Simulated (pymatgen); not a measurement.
# TiBe₁₂: X-ray and neutron lines compared

TiBe₁₂, tetragonal, space group I4/mmm (No. 139), a = 7.325 Å and c = 4.164 Å (computed by DFT). The two patterns below are simulations from the same structure, for Cu Kα radiation (1.5418 Å) and neutrons of 1.225 Å (without magnetic scattering). The axis d doesn’t depend on the wavelength, so lines of the same planes stand at the same place.

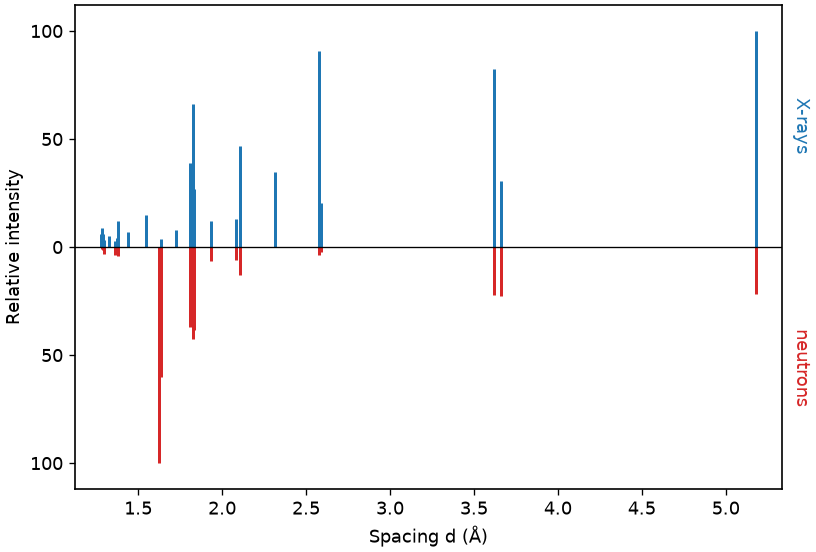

In the range that both cover, (110) (d = 5.179 Å) is the strongest line with X-rays and (222) (d = 1.623 Å) with neutrons. (411) goes from 4 % with X-rays to 59 % with neutrons. (211) goes from 91 % with X-rays to 4 % with neutrons. X-rays scatter from electrons, so Ti with 22 of them outweighs Be with 4, and the atoms' scattering falls off towards small d. Neutrons scatter from nuclei, without such a fall-off, and with scattering lengths that have nothing to do with the number of electrons: −3.4 fm for Ti and 7.8 fm for Be. The negative sign of Ti means a phase opposite to that of the other nuclei. The X-ray pattern was computed with B factors of 1.4 to 2.3 Å², the neutron pattern with the atoms at rest. Both patterns are scaled to their strongest line in the range shown; lines under about 2 % are missing. The run says nothing on whether this crystal structure is the stable one.

Measured cost of the runs behind these results (pymatgen, TiBe12), all on 1 thread of Arm Neoverse N1, shared host:

| run | wall time |
| --- | --- |
| X-ray powder pattern | 2.1 s |
| neutron powder pattern | 2.1 s |
